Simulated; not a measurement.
## ZrH$_{3}$S$_{3}$F: geometry relaxation (part 1 of 2)

- system: ZrH$_{3}$S$_{3}$F, SMILES [F][Zr]([SH])([SH])[SH]
- method: RKS PBE0-D4/def2-TZVP

The geometry: GFN2-xTB start. Figures and captions count atoms from 1; the log counts them from 0 in places.

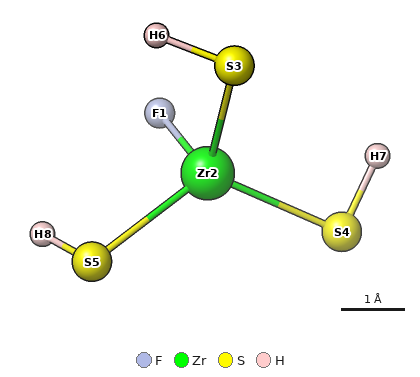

Figure 1. The structure as given in the input (ball-and-stick view, seen at a tilt; atoms are numbered from 1 in the order of the input). Sticks mark near contacts.

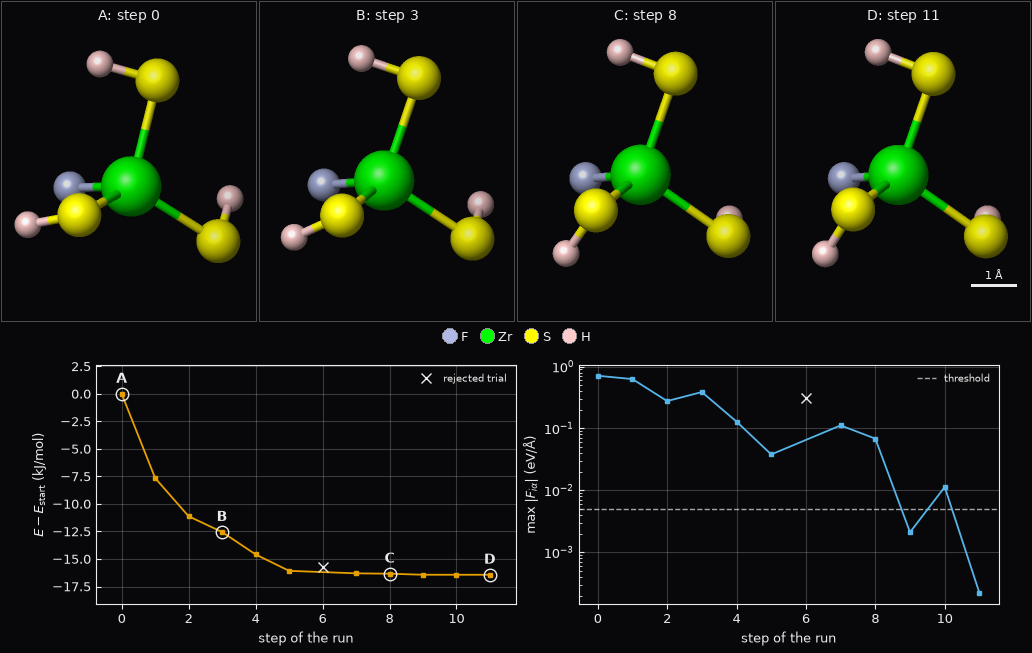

Figure 2. Frames of the relaxation (ball-and-stick view, seen at a tilt) above the curves, on which the letters mark them (the first geometry is step 0 here and step 1 in the log).

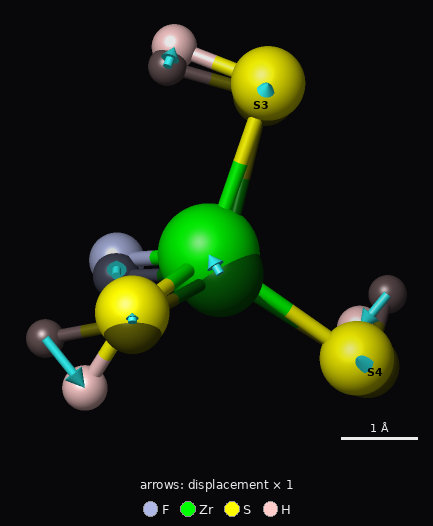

Figure 3. Start (faint) and end (solid) with the displacements as teal arrows, at true length (ball-and-stick view, seen at a tilt). The two geometries are laid on each other by the best rigid fit. Over 11 geometry steps the energy falls by 16.4 kJ/mol. Largest force component: 0.71 eV/Å at the start, 0.00022 eV/Å at the end. The line search rejected the trial step at point 6 (counted from 0) and went back. H8 moves most after the best rigid fit: 0.84 Å. By element the largest moves are H 0.84 Å, S 0.40 Å, F 0.34 Å, Zr 0.30 Å. Among the contacts that change: F1–Zr2 1.852 → 1.893 Å, Zr2–S5 2.449 → 2.425 Å, Zr2–S3 2.445 → 2.425 Å, S3–H6 1.344 → 1.350 Å. Among the angles that change: S4–Zr2–S5 121.8° → 107.1°, F1–Zr2–S5 102.0° → 111.8°, F1–Zr2–S3 102.6° → 111.8°. (Atoms are counted from 1 in the order of the input.)

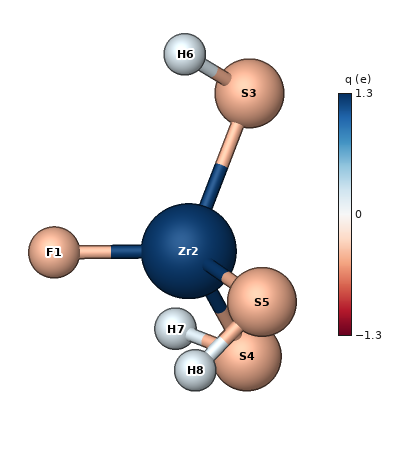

Figure 4. Mulliken charges, as the colour of each atom (ball-and-stick view, seen at an oblique angle; atoms are numbered from 1 in the order of the input). By element: F −0.43, Zr +1.23, S −0.45 and H +0.18 e.

These pictures come from the run below.

The input
```yaml
crystal:
  periodic: [false, false, false]
  atoms:
    - {symbol: F, position_ang: [-1.556500, 0.067430, 0.906110]}
    - {symbol: Zr, position_ang: [-0.107520, 0.070840, -0.247480]}
    - {symbol: S, position_ang: [1.783300, 0.361090, 1.274940]}
    - {symbol: S, position_ang: [-0.177120, 2.005540, -1.738440]}
    - {symbol: S, position_ang: [-0.133750, -2.222650, -1.105100]}
    - {symbol: H, position_ang: [1.350340, -0.618430, 2.086960]}
    - {symbol: H, position_ang: [0.111770, 2.845400, -0.725580]}
    - {symbol: H, position_ang: [-1.270510, -2.509220, -0.451410]}
basis:
  gaussian: {orbitals: def2-TZVP}
hamiltonian: {xc: pbe0, dispersion: d4}
relax: {f_tol: 0.005, max_steps: 150}
```

Command:
```bash
dft run in.yaml --threads 4 --pin off --events-out ev --progress --plain --max-ram 10444MiB
```

The program's output
```
Functional definition: PBE0
  name "PBE0"
  cite "Adamo & Barone, J. Chem. Phys. 110, 6158 (1999) doi:10.1063/1.478522"
  cite "Perdew, Burke & Ernzerhof, Phys. Rev. Lett. 77, 3865 (1996) doi:10.1103/PhysRevLett.77.3865"
  parent pbe
  parameter a = 0.25
  parameter kappa = 0.804
  parameter beta = 0.06672455060314922
  exchange = (1 - a)*pbe_x(kappa = kappa, mu = beta*pi^2/3) + a*exact_x
  correlation = pbe_c(beta = beta)
1500 factors; their error is unknown
mean field evaluation 1: about -36542.7809 eV, gradient 4.5e1 eV
mean field evaluation 2: about -36527.8123 eV, gradient 1.1e2 eV
mean field evaluation 4: about -36546.5405 eV, gradient 3.9e0 eV
mean field evaluation 8: about -36546.5798 eV, gradient 1.5e-1 eV
mean field evaluation 16: about -36546.6826 eV, gradient 3.2e-4 eV
mean field -36546.68264818 eV, -1343.0658150894 hartree, gradient 2.6e-5 eV, S^2 0.000000; 0 other end points of the search recorded, 0 dependent functions left out
the calculation of the forces begins
reference -36546.68269323 eV, -1343.0658167451 hartree; 36, 36 occupied and 164, 164 virtual orbitals, 1500 factors
relax step   1: F+E_penalty+E_count = -36546.90817131 eV  Δ(F+E_penalty+E_count) = +0.000e0 eV  max|allowed force component| = 7.099e-1 eV/Å  Δτ_max = 0.0000 Å  (30 SCF iters, accepted)
these checks for a lower state are left out or cut short: starts, cluster_reference, orbital_swaps, neighbouring_geometries, increment
1500 factors; their error is unknown
mean field -36546.75846379 eV, -1343.0686012616 hartree, gradient 8.9e-6 eV, S^2 0.000000; 0 other end points of the search recorded, 0 dependent functions left out
the calculation of the forces begins
reference -36546.75850909 eV, -1343.0686029262 hartree; 36, 36 occupied and 164, 164 virtual orbitals, 1500 factors
relax step   2: F+E_penalty+E_count = -36546.98752654 eV  Δ(F+E_penalty+E_count) = -7.936e-2 eV  max|allowed force component| = 6.276e-1 eV/Å  Δτ_max = 0.1936 Å  (38 SCF iters, accepted)
these checks for a lower state are left out or cut short: starts, cluster_reference, orbital_swaps, neighbouring_geometries, increment
1500 factors; their error is unknown
mean field evaluation 32: about -36546.7942 eV, gradient 4.0e-4 eV
mean field -36546.79424252 eV, -1343.0699161058 hartree, gradient 1.2e-5 eV, S^2 0.000000; 0 other end points of the search recorded, 0 dependent functions left out
the calculation of the forces begins
reference -36546.79428771 eV, -1343.0699177664 hartree; 36, 36 occupied and 164, 164 virtual orbitals, 1500 factors
relax step   3: F+E_penalty+E_count = -36547.02343514 eV  Δ(F+E_penalty+E_count) = -3.591e-2 eV  max|allowed force component| = 2.770e-1 eV/Å  Δτ_max = 0.1377 Å  (32 SCF iters, accepted)
these checks for a lower state are left out or cut short: starts, cluster_reference, orbital_swaps, neighbouring_geometries, increment
1500 factors; their error is unknown
mean field -36546.80845648 eV, -1343.0704384593 hartree, gradient 1.3e-5 eV, S^2 0.000000; 0 other end points of the search recorded, 0 dependent functions left out
the calculation of the forces begins
reference -36546.80850158 eV, -1343.0704401165 hartree; 36, 36 occupied and 164, 164 virtual orbitals, 1500 factors
relax step   4: F+E_penalty+E_count = -36547.03823992 eV  Δ(F+E_penalty+E_count) = -1.480e-2 eV  max|allowed force component| = 3.874e-1 eV/Å  Δτ_max = 0.1249 Å  (32 SCF iters, accepted)
these checks for a lower state are left out or cut short: starts, cluster_reference, orbital_swaps, neighbouring_geometries, increment
1500 factors; their error is unknown
mean field -36546.82875211 eV, -1343.0711843097 hartree, gradient 8.6e-6 eV, S^2 0.000000; 0 other end points of the search recorded, 0 dependent functions left out
the calculation of the forces begins
reference -36546.82879708 eV, -1343.0711859623 hartree; 36, 36 occupied and 164, 164 virtual orbitals, 1500 factors
relax step   5: F+E_penalty+E_count = -36547.05934144 eV  Δ(F+E_penalty+E_count) = -2.110e-2 eV  max|allowed force component| = 1.291e-1 eV/Å  Δτ_max = 0.2000 Å  (37 SCF iters, accepted)
these checks for a lower state are left out or cut short: starts, cluster_reference, orbital_swaps, neighbouring_geometries, increment
1500 factors; their error is unknown
mean field -36546.84430421 eV, -1343.0717558387 hartree, gradient 1.3e-5 eV, S^2 0.000000; 0 other end points of the search recorded, 0 dependent functions left out
the calculation of the forces begins
reference -36546.84434901 eV, -1343.0717574853 hartree; 36, 36 occupied and 164, 164 virtual orbitals, 1500 factors
relax step   6: F+E_penalty+E_count = -36547.07476789 eV  Δ(F+E_penalty+E_count) = -1.543e-2 eV  max|allowed force component| = 3.805e-2 eV/Å  Δτ_max = 0.1971 Å  (32 SCF iters, accepted)
these checks for a lower state are left out or cut short: starts, cluster_reference, orbital_swaps, neighbouring_geometries, increment
1500 factors; their error is unknown
mean field -36546.84075590 eV, -1343.0716254410 hartree, gradient 1.1e-5 eV, S^2 0.000000; 0 other end points of the search recorded, 0 dependent functions left out
the calculation of the forces begins
reference -36546.84080070 eV, -1343.0716270874 hartree; 36, 36 occupied and 164, 164 virtual orbitals, 1500 factors
relax step   7: F+E_penalty+E_count = -36547.07090104 eV  Δ(F+E_penalty+E_count) = +3.867e-3 eV  max|allowed force component| = 3.101e-1 eV/Å  Δτ_max = 0.1499 Å  (33 SCF iters, rejected (line search))
these checks for a lower state are left out or cut short: starts, cluster_reference, orbital_swaps, neighbouring_geometries, increment
1500 factors; their error is unknown
mean field evaluation 64: about -36546.7056 eV, gradient 3.1e0 eV
mean field -36546.84666653 eV, -1343.0718426527 hartree, gradient 1.4e-5 eV, S^2 0.000000; 0 other end points of the search recorded, 0 dependent functions left out
the calculation of the forces begins
reference -36546.84671133 eV, -1343.0718442989 hartree; 36, 36 occupied and 164, 164 virtual orbitals, 1500 factors
relax step   8: F+E_penalty+E_count = -36547.07712634 eV  Δ(F+E_penalty+E_count) = -2.358e-3 eV  max|allowed force component| = 1.121e-1 eV/Å  Δτ_max = 0.0731 Å  (32 SCF iters, accepted)
these checks for a lower state are left out or cut short: starts, cluster_reference, orbital_swaps, neighbouring_geometries, increment
1500 factors; their error is unknown
mean field -36546.84721489 eV, -1343.0718628045 hartree, gradient 2.3e-5 eV, S^2 0.000000; 0 other end points of the search recorded, 0 dependent functions left out
the calculation of the forces begins
reference -36546.84725968 eV, -1343.0718644505 hartree; 36, 36 occupied and 164, 164 virtual orbitals, 1500 factors
relax step   9: F+E_penalty+E_count = -36547.07746963 eV  Δ(F+E_penalty+E_count) = -3.433e-4 eV  max|allowed force component| = 6.846e-2 eV/Å  Δτ_max = 0.0757 Å  (30 SCF iters, accepted)
these checks for a lower state are left out or cut short: starts, cluster_reference, orbital_swaps, neighbouring_geometries, increment
1500 factors; their error is unknown
mean field -36546.84813035 eV, -1343.0718964468 hartree, gradient 8.7e-6 eV, S^2 0.000000; 0 other end points of the search recorded, 0 dependent functions left out
the calculation of the forces begins
reference -36546.84817512 eV, -1343.0718980923 hartree; 36, 36 occupied and 164, 164 virtual orbitals, 1500 factors
relax step  10: F+E_penalty+E_count = -36547.07845375 eV  Δ(F+E_penalty+E_count) = -9.841e-4 eV  max|allowed force component| = 2.108e-3 eV/Å  Δτ_max = 0.0221 Å  (32 SCF iters, accepted)
these checks for a lower state are left out or cut short: starts, cluster_reference, orbital_swaps, neighbouring_geometries, increment
1500 factors; their error is unknown
mean field -36546.84813364 eV, -1343.0718965678 hartree, gradient 9.8e-6 eV, S^2 0.000000; 0 other end points of the search recorded, 0 dependent functions left out
the calculation of the forces begins
reference -36546.84817841 eV, -1343.0718982133 hartree; 36, 36 occupied and 164, 164 virtual orbitals, 1500 factors
```

Time and hardware: a run of the PBE0-D4/def2-TZVP relaxation behind this (8 atoms in its input) took 59 s of wall time on 4 threads of Arm Neoverse V1. The host was shared with other jobs. The program was a development build.
